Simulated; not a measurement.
Run report: BN, geometry relaxation (part 1 of 2)

BN (F-43m, 2 atoms in the cell), computed with DFT r2SCAN, scalar-relativistic, plane waves, PAW, no spin polarisation.

The structure derives from an entry of the Crystallography Open Database.

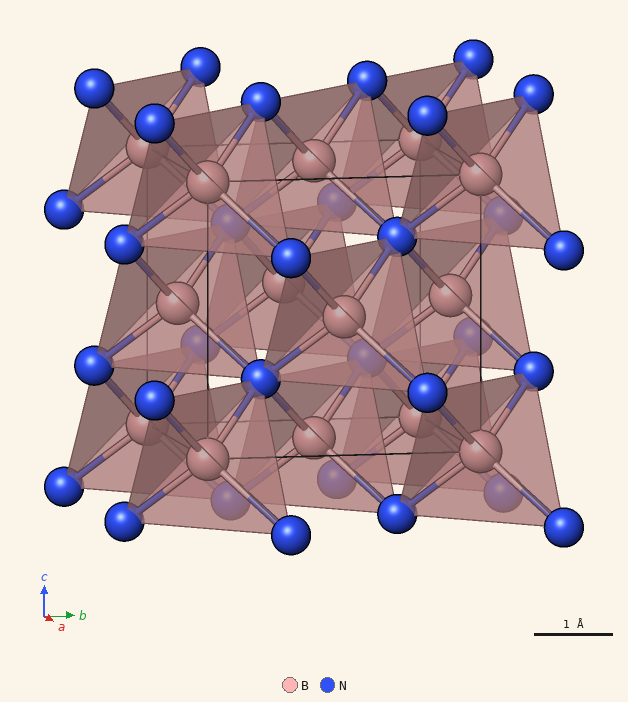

The starting structure (polyhedral view of the cell 4 times as large as that of the calculation, set on its symmetry axes, seen slightly off an axis; polyhedra are completed across the faces of the cell).

## The input
```yaml
crystal:
  lattice:
    - [0.0, 1.8075, 1.8075]
    - [1.8075, 0.0, 1.8075]
    - [1.8075, 1.8075, 0.0]
  atoms:
    - { symbol: B, position: [0.0, 0.0, 0.0] }
    - { symbol: "N", position: [0.25, 0.25, 0.25] }
basis:
  ecutwfc: 500
kpoints:
  mp_grid: { grid: [10, 10, 10] }
hamiltonian:
  xc: r2scan
scf:
  occupations: { method: gaussian, width: 0.1 }
output:
  forces: true
  stress: true
  eigenvalues: true
relax:
  adjacent_minimum: "off"
  f_tol: 0.05
  max_steps: 60
  cell: { stress_tol: 1.62, p_target: 162.0 }
```

Hardware: 1 thread of Arm Neoverse V1, 24 GiB of memory available, shared host.

Launched with:
```bash
dft run input.yaml --threads 1 --pin off --max-ram 2560MiB --backend cpu --events-out ev --progress --plain --runs-dir out
```

## What the program printed
```
Engine: dft, aarch64-unknown-linux-gnu
Pseudopotentials: kind: paw
Pseudopotential: B, paw, valence charge 3, recommended cutoff 500 eV (meta_gga), B.paw
Pseudopotential: N, paw, valence charge 5, recommended cutoff 500 eV (meta_gga), N.paw
Functional definition: r2SCAN
  parameter k0 = 0.174
  parameter k1 = 0.065
  parameter a1 = 4.9479
  exchange = r2scan_x(k0 = k0, k1 = k1, a1 = a1)
  correlation = r2scan_c
Crystal: 2 atoms, lattice volume = 11.810 Å³
Basis set: ecut = 500 eV, 307 PW (Γ), exchange–correlation on 80×80×80 points (64 copies of the dense FFT grid, shifted against one another)
Bands: 8, of which v1, the nominal top of the filled ones, is band 4 counted from 1 (3 counted from 0)
Symmetry: 24 space group operations
Space group: F-43m (ITA 216), of the structure as read, at distance tolerance 2.3e-5 Å
k-points: 47 of 1000 (time reversal used)
Non-local potential: B, projectors of the file, l = 0: 2, l = 1: 2, l = 2: 1
Non-local potential: N, projectors of the file, l = 0: 2, l = 1: 2, l = 2: 1
PAW form: soft (Blöchl's): semilocal exchange-correlation on the pseudo side does not see the compensation charge
PAW frozen core: B, regenerated for the run's functional (the file was generated under x = pbe(κ = 0.804, μ = 0.2195149727645171), c = pbe(β = 0.06672455060314922))
PAW frozen core: N, regenerated for the run's functional (the file was generated under x = pbe(κ = 0.804, μ = 0.2195149727645171), c = pbe(β = 0.06672455060314922))
PAW one-centre angular grid: B, 302 points (default); XC on 160 Gauss nodes
PAW one-centre angular grid: N, 302 points (default); XC on 160 Gauss nodes
Initial density: superposition of atomic densities (neutral atoms: chi_scale 0, normalization atom), corrected by the library's trained network
Initial wavefunctions: pseudopotential atomic-orbital guess
Functional: x = r2scan, c = r2scan; τ floored in thin density (d = 2e-4 eV/Å³)
SCF iter   1: F=—  HF=-543.914570 eV  |F-HF|=—  |Δ(HF+E_count)|=         —  Δρ=1.17e-2  dr2=1.24e-2  dr2_τ=3.25e-1  ethr=1.77e-3  ⟨swp⟩=4.0  Hψ=2444  notcnv=0
preconditioner: auto → none  [insulator: Δε(μ)=4.942 eV  Ē_g=21.314 eV  σ=0.100 eV  W_gap=1.00  n_scr=0 (ndim 8)  ℏωp=30.6 eV  f_vac=0.000  D(μ)=0.00/eV (n_scr^D=0)  ε∞_Penn≈3.1]
SCF iter   2: F=—  HF=-544.006063 eV  |F-HF|=—  |Δ(HF+E_count)|=   9.15e-2  Δρ=6.52e-3  dr2=1.84e-3  dr2_τ=2.34e-4  ethr=1.55e-4  ⟨swp⟩=2.0  Hψ=1128  notcnv=0
SCF iter   3: F=—  HF=-544.006314 eV  |F-HF|=—  |Δ(HF+E_count)|=   2.51e-4  Δρ=1.64e-3  dr2=1.17e-4  dr2_τ=2.94e-5  ethr=2.30e-5  ⟨swp⟩=1.9  Hψ=478  notcnv=0
SCF iter   4: F=—  HF=-544.006330 eV  |F-HF|=—  |Δ(HF+E_count)|=   1.57e-5  Δρ=1.66e-4  dr2=1.72e-6  dr2_τ=1.82e-7  ethr=1.46e-6  ⟨swp⟩=2.0  Hψ=562  notcnv=0
SCF iter   5: F=—  HF=-544.006330 eV  |F-HF|=—  |Δ(HF+E_count)|=   1.60e-7  Δρ=6.42e-5  dr2=3.96e-7  dr2_τ=1.80e-8  ethr=2.16e-8  ⟨swp⟩=2.6  Hψ=565  notcnv=0
SCF iter   6: F=-544.006330 eV  HF=-544.006330 eV  |F-HF|=3.00e-9  |Δ(HF+E_count)|=   7.23e-9  Δρ=1.12e-5  dr2=1.10e-8  dr2_τ=2.53e-10  ethr=1.25e-9  ⟨swp⟩=5.0  Hψ=1880  notcnv=0
SCF 1 converged in 6 iterations: F = -544.006330 eV  dr2 = 1.10e-8
  greatest PAW one-centre occupation: 0.796 electrons in one spin orbital (limit 2), on the N atom at site 1 (counted from 0), in its partial waves of l = 0
relax step   1: F+E_penalty+E_count = -544.00633028 eV  Δ(F+E_penalty+E_count) = +0.000e0 eV  max|allowed force component| = 3.469e-16 eV/Å  Δτ_max = 0.0000 Å  P = -1.700 GPa  Ω = 11.810 Å³  (6 SCF iters, dr2 threshold 1.00e-7 eV, accepted)
Crystal: 2 atoms, lattice volume = 10.166 Å³
Basis set: ecut = 500 eV, 259 PW (Γ), exchange–correlation on 80×80×80 points (64 copies of the dense FFT grid, shifted against one another)
Initial density: handed on by an earlier stage of this run
Initial wavefunctions: those handed on with the density
iter 1 solved again at ethr=1.51e-3 eV; its pass at ethr=3.10e-3 eV (dr2=1.21e-1 eV) is discarded
SCF iter   1: F=—  HF=-543.594837 eV  |F-HF|=—  |Δ(HF+E_count)|=         —  Δρ=3.87e-2  dr2=1.21e-1  dr2_τ=1.50e-1  ethr=1.51e-3  ⟨swp⟩=1.0  Hψ=3404  notcnv=0
preconditioner: auto → none  [insulator: Δε(μ)=5.253 eV  Ē_g=23.674 eV  σ=0.100 eV  W_gap=1.00  n_scr=0 (ndim 8)  ℏωp=32.9 eV  f_vac=0.000  D(μ)=0.00/eV (n_scr^D=0)  ε∞_Penn≈2.9]
SCF iter   2: F=—  HF=-543.678221 eV  |F-HF|=—  |Δ(HF+E_count)|=   8.34e-2  Δρ=1.38e-2  dr2=1.38e-2  dr2_τ=2.51e-3  ethr=1.51e-3  ⟨swp⟩=2.6  Hψ=752  notcnv=0
SCF iter   3: F=—  HF=-543.678081 eV  |F-HF|=—  |Δ(HF+E_count)|=   1.40e-4  Δρ=3.64e-3  dr2=1.05e-3  dr2_τ=2.48e-4  ethr=1.72e-4  ⟨swp⟩=2.1  Hψ=581  notcnv=0
SCF iter   4: F=—  HF=-543.678038 eV  |F-HF|=—  |Δ(HF+E_count)|=   4.28e-5  Δρ=7.29e-4  dr2=1.79e-5  dr2_τ=3.90e-6  ethr=1.31e-5  ⟨swp⟩=2.7  Hψ=576  notcnv=0
SCF iter   5: F=—  HF=-543.678042 eV  |F-HF|=—  |Δ(HF+E_count)|=   3.85e-6  Δρ=1.17e-4  dr2=9.88e-7  dr2_τ=7.62e-8  ethr=2.23e-7  ⟨swp⟩=2.6  Hψ=558  notcnv=0
SCF iter   6: F=-543.678042 eV  HF=-543.678042 eV  |F-HF|=1.59e-8  |Δ(HF+E_count)|=   1.35e-7  Δρ=2.01e-5  dr2=3.19e-8  dr2_τ=1.74e-9  ethr=2.50e-9  ⟨swp⟩=5.7  Hψ=1948  notcnv=0
SCF 2 converged in 6 iterations: F = -543.678042 eV  dr2 = 3.19e-8
  greatest PAW one-centre occupation: 0.812 electrons in one spin orbital (limit 2), on the N atom at site 1 (counted from 0), in its partial waves of l = 0
relax step   2: F+E_penalty+E_count = -543.67804241 eV  Δ(F+E_penalty+E_count) = +3.283e-1 eV  max|allowed force component| = 2.937e-16 eV/Å  Δτ_max = 0.0000 Å  P = +74.076 GPa  Ω = 10.166 Å³  energy of the carried Pulay correction = +7.533e-4 eV  (6 SCF iters, dr2 threshold 2.00e-7 eV, accepted)
Crystal: 2 atoms, lattice volume = 8.759 Å³
Basis set: ecut = 500 eV, 229 PW (Γ), exchange–correlation on 80×80×80 points (64 copies of the dense FFT grid, shifted against one another)
iter 1 solved again at ethr=1.75e-3 eV; its pass at ethr=3.10e-3 eV (dr2=1.40e-1 eV) is discarded
SCF iter   1: F=—  HF=-542.457993 eV  |F-HF|=—  |Δ(HF+E_count)|=         —  Δρ=4.69e-2  dr2=1.41e-1  dr2_τ=1.83e-1  ethr=1.75e-3  ⟨swp⟩=1.0  Hψ=3449  notcnv=0
preconditioner: auto → none  [insulator: Δε(μ)=5.426 eV  Ē_g=26.182 eV  σ=0.100 eV  W_gap=1.00  n_scr=0 (ndim 8)  ℏωp=35.5 eV  f_vac=0.000  D(μ)=0.00/eV (n_scr^D=0)  ε∞_Penn≈2.8]
SCF iter   2: F=—  HF=-542.549217 eV  |F-HF|=—  |Δ(HF+E_count)|=   9.12e-2  Δρ=1.63e-2  dr2=1.55e-2  dr2_τ=2.92e-3  ethr=1.75e-3  ⟨swp⟩=3.0  Hψ=768  notcnv=0
SCF iter   3: F=—  HF=-542.549133 eV  |F-HF|=—  |Δ(HF+E_count)|=   8.44e-5  Δρ=3.69e-3  dr2=7.80e-4  dr2_τ=2.15e-4  ethr=1.94e-4  ⟨swp⟩=3.0  Hψ=725  notcnv=0
SCF iter   4: F=—  HF=-542.549162 eV  |F-HF|=—  |Δ(HF+E_count)|=   2.90e-5  Δρ=7.00e-4  dr2=1.28e-5  dr2_τ=3.15e-6  ethr=9.75e-6  ⟨swp⟩=2.3  Hψ=566  notcnv=0
SCF iter   5: F=—  HF=-542.549166 eV  |F-HF|=—  |Δ(HF+E_count)|=   4.28e-6  Δρ=1.07e-4  dr2=6.84e-7  dr2_τ=4.86e-8  ethr=1.60e-7  ⟨swp⟩=2.6  Hψ=562  notcnv=0
SCF iter   6: F=-542.549166 eV  HF=-542.549166 eV  |F-HF|=8.80e-9  |Δ(HF+E_count)|=   2.09e-8  Δρ=1.79e-5  dr2=1.99e-8  dr2_τ=9.64e-10  ethr=2.50e-9  ⟨swp⟩=6.0  Hψ=1992  notcnv=0
SCF 3 converged in 6 iterations: F = -542.549166 eV  dr2 = 1.99e-8
  greatest PAW one-centre occupation: 0.834 electrons in one spin orbital (limit 2), on the N atom at site 1 (counted from 0), in its partial waves of l = 0
relax step   3: F+E_penalty+E_count = -542.54916586 eV  Δ(F+E_penalty+E_count) = +1.129e0 eV  max|allowed force component| = 1.642e-16 eV/Å  Δτ_max = 0.0000 Å  P = +195.102 GPa  Ω = 8.759 Å³  energy of the carried Pulay correction = +1.494e-3 eV  (6 SCF iters, dr2 threshold 2.00e-7 eV, accepted)
Crystal: 2 atoms, lattice volume = 9.103 Å³
iter 1 solved again at ethr=1.44e-4 eV; its pass at ethr=3.10e-3 eV (dr2=1.15e-2 eV) is discarded
SCF iter   1: F=—  HF=-542.922400 eV  |F-HF|=—  |Δ(HF+E_count)|=         —  Δρ=1.29e-2  dr2=1.15e-2  dr2_τ=1.45e-2  ethr=1.44e-4  ⟨swp⟩=1.0  Hψ=3071  notcnv=0
preconditioner: auto → none  [insulator: Δε(μ)=5.232 eV  Ē_g=25.393 eV  σ=0.100 eV  W_gap=1.00  n_scr=0 (ndim 8)  ℏωp=34.8 eV  f_vac=0.000  D(μ)=0.00/eV (n_scr^D=0)  ε∞_Penn≈2.9]
SCF iter   2: F=—  HF=-542.928250 eV  |F-HF|=—  |Δ(HF+E_count)|=   5.85e-3  Δρ=4.55e-3  dr2=1.30e-3  dr2_τ=2.29e-4  ethr=1.43e-4  ⟨swp⟩=2.8  Hψ=737  notcnv=0
SCF iter   3: F=—  HF=-542.928178 eV  |F-HF|=—  |Δ(HF+E_count)|=   7.18e-5  Δρ=9.34e-4  dr2=4.99e-5  dr2_τ=1.38e-5  ethr=1.62e-5  ⟨swp⟩=2.0  Hψ=556  notcnv=0
SCF iter   4: F=—  HF=-542.928185 eV  |F-HF|=—  |Δ(HF+E_count)|=   6.47e-6  Δρ=1.84e-4  dr2=9.16e-7  dr2_τ=2.05e-7  ethr=6.24e-7  ⟨swp⟩=2.0  Hψ=564  notcnv=0
SCF iter   5: F=-542.928185 eV  HF=-542.928185 eV  |F-HF|=4.10e-8  |Δ(HF+E_count)|=   3.10e-7  Δρ=3.22e-5  dr2=7.06e-8  dr2_τ=6.04e-9  ethr=2.50e-9  ⟨swp⟩=6.7  Hψ=2037  notcnv=0
SCF 4 converged in 5 iterations: F = -542.928185 eV  dr2 = 7.06e-8
  greatest PAW one-centre occupation: 0.828 electrons in one spin orbital (limit 2), on the N atom at site 1 (counted from 0), in its partial waves of l = 0
relax step   4: F+E_penalty+E_count = -542.92818492 eV  Δ(F+E_penalty+E_count) = -3.790e-1 eV  max|allowed force component| = 9.310e-17 eV/Å  Δτ_max = 0.0000 Å  P = +158.434 GPa  Ω = 9.103 Å³  energy of the carried Pulay correction = +1.304e-3 eV  (5 SCF iters, dr2 threshold 2.00e-7 eV, accepted)
Crystal: 2 atoms, lattice volume = 9.067 Å³
iter 1 solved again at ethr=1.41e-6 eV; its pass at ethr=3.10e-3 eV (dr2=1.13e-4 eV) is discarded
SCF iter   1: F=—  HF=-542.892391 eV  |F-HF|=—  |Δ(HF+E_count)|=         —  Δρ=1.26e-3  dr2=1.08e-4  dr2_τ=1.43e-4  ethr=1.41e-6  ⟨swp⟩=1.0  Hψ=2752  notcnv=0
preconditioner: auto → none  [insulator: Δε(μ)=5.301 eV  Ē_g=25.502 eV  σ=0.100 eV  W_gap=1.00  n_scr=0 (ndim 8)  ℏωp=34.9 eV  f_vac=0.000  D(μ)=0.00/eV (n_scr^D=0)  ε∞_Penn≈2.9]
SCF iter   2: F=—  HF=-542.892455 eV  |F-HF|=—  |Δ(HF+E_count)|=   6.40e-5  Δρ=4.53e-4  dr2=1.28e-5  dr2_τ=2.11e-6  ethr=1.35e-6  ⟨swp⟩=2.2  Hψ=549  notcnv=0
SCF iter   3: F=—  HF=-542.892454 eV  |F-HF|=—  |Δ(HF+E_count)|=   7.86e-7  Δρ=8.88e-5  dr2=4.58e-7  dr2_τ=1.42e-7  ethr=1.60e-7  ⟨swp⟩=2.0  Hψ=559  notcnv=0
SCF iter   4: F=-542.892454 eV  HF=-542.892454 eV  |F-HF|=8.98e-10  |Δ(HF+E_count)|=   4.03e-8  Δρ=1.82e-5  dr2=9.05e-9  dr2_τ=2.02e-9  ethr=2.50e-9  ⟨swp⟩=5.1  Hψ=1886  notcnv=0
SCF 5 converged in 4 iterations: F = -542.892454 eV  dr2 = 9.05e-9
relax step   5: F+E_penalty+E_count = -542.89245393 eV  Δ(F+E_penalty+E_count) = +3.573e-2 eV  max|allowed force component| = 8.789e-17 eV/Å  Δτ_max = 0.0000 Å  P = +161.989 GPa  Ω = 9.067 Å³  energy of the carried Pulay correction = +1.323e-3 eV  (4 SCF iters, dr2 threshold 2.00e-7 eV, accepted)
Basis set: ecut = 500 eV, 259 PW (Γ), exchange–correlation on 72×72×72 points (64 copies of the dense FFT grid, shifted against one another)
Initial wavefunctions: pseudopotential atomic-orbital guess (no wavefunctions were taken with the density)
iter 1 solved again at ethr=1.23e-7 eV; its pass at ethr=3.10e-3 eV (dr2=9.86e-6 eV) is discarded
```

Time and hardware: the r2SCAN cell relaxation behind this (2 atoms in its input) needed 9.9 s (wall time) on one thread of Arm Neoverse V1. The machine was shared, so the time is rough. The program was a development build.
